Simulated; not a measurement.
## Run report: AlSiH5, single-point calculation

AlSiH5, computed with RKS B2PLYP (frozen core)/def2-TZVPP.

The geometry comes from this level: PBE0-D4/def2-TZVP.

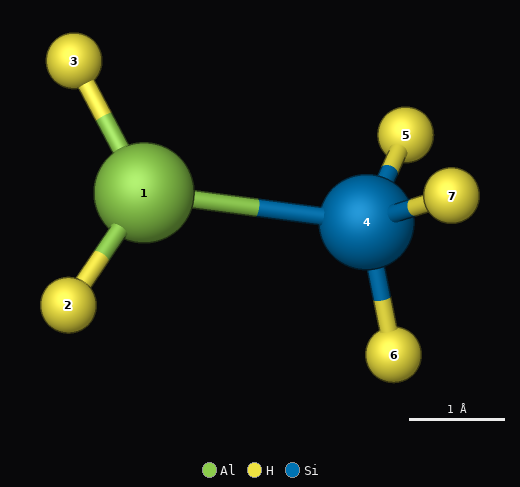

*The structure (ball-and-stick view, seen at a tilt; atoms are numbered from 1 in the order of the input). Sticks mark near contacts.*

### Results in brief

- outcome: converged
- total energy: −14548.8927 eV
- mean-field energy: −14546.9368 eV
- SCF solution under orbital rotations: stable
- hardware: 8 threads of Arm Neoverse V1, 23 GiB of memory available, shared host
- wall time: 0.8 s (CPU time 4.9 s)
- peak memory: 0.57 GiB

### Input
```yaml
crystal:
  periodic: [false, false, false]
  atoms:
    - {symbol: Al, position_ang: [-0.906966, 1.697955, 0.379341]}
    - {symbol: H, position_ang: [-0.022327, 2.451824, 1.462428]}
    - {symbol: H, position_ang: [-2.369241, 1.223761, 0.779964]}
    - {symbol: Si, position_ang: [-0.037845, 1.321441, -1.887489]}
    - {symbol: H, position_ang: [-0.685916, 0.166663, -2.571323]}
    - {symbol: H, position_ang: [1.434746, 1.089494, -1.898661]}
    - {symbol: H, position_ang: [-0.295114, 2.529632, -2.727260]}
basis:
  gaussian: {orbitals: def2-TZVPP}
hamiltonian: {xc: {name: B2PLYP}}
```

Launch command:
```bash
dft run in.yaml --threads 8 --pin off --events-out ev --progress --plain --max-ram 19148MiB
```

### What the program printed
```
Functional definition: B2PLYP
  name "B2PLYP"
  cite "Grimme, J. Chem. Phys. 124, 034108 (2006) doi:10.1063/1.2148954"
  cite "Becke, Phys. Rev. A 38, 3098 (1988) doi:10.1103/PhysRevA.38.3098"
  cite "Lee, Yang & Parr, Phys. Rev. B 37, 785 (1988) doi:10.1103/PhysRevB.37.785"
  parameter a = 0.53
  parameter c = 0.27
  exchange = (1 - a)*b88_x + a*exact_x
  correlation = (1 - c)*lyp_c + c*(mp2_os + mp2_ss)
872 factors; integrals over basis functions are off by at most 1.1e-3 eV
mean field evaluation 1: about -14546.4697 eV, gradient 1.1e1 eV
mean field evaluation 2: about -14546.4663 eV, gradient 1.1e1 eV
mean field evaluation 4: about -14546.9337 eV, gradient 1.1e0 eV
mean field evaluation 8: about -14546.9366 eV, gradient 6.6e-3 eV
mean field evaluation 16: about -14546.9366 eV, gradient 4.2e-6 eV
mean field -14546.93661389 eV, -534.5900602928 hartree, gradient 4.2e-6 eV, S^2 0.000000; 0 other end points of the search recorded, 0 dependent functions left out
10 core orbitals not correlated: weight in the atoms' cores, before any rotation towards them, 1.000 or more for the frozen orbitals, at most 0.000 for the correlated occupied ones
reference -14546.93679164 eV, -534.5900668249 hartree; 6, 6 occupied and 138, 138 virtual orbitals, 872 factors
second order -7.24392195 eV of doubles, -0.00000000 eV of singles
Total energy: -14548.89265057 eV, -534.6619433147 hartree
```
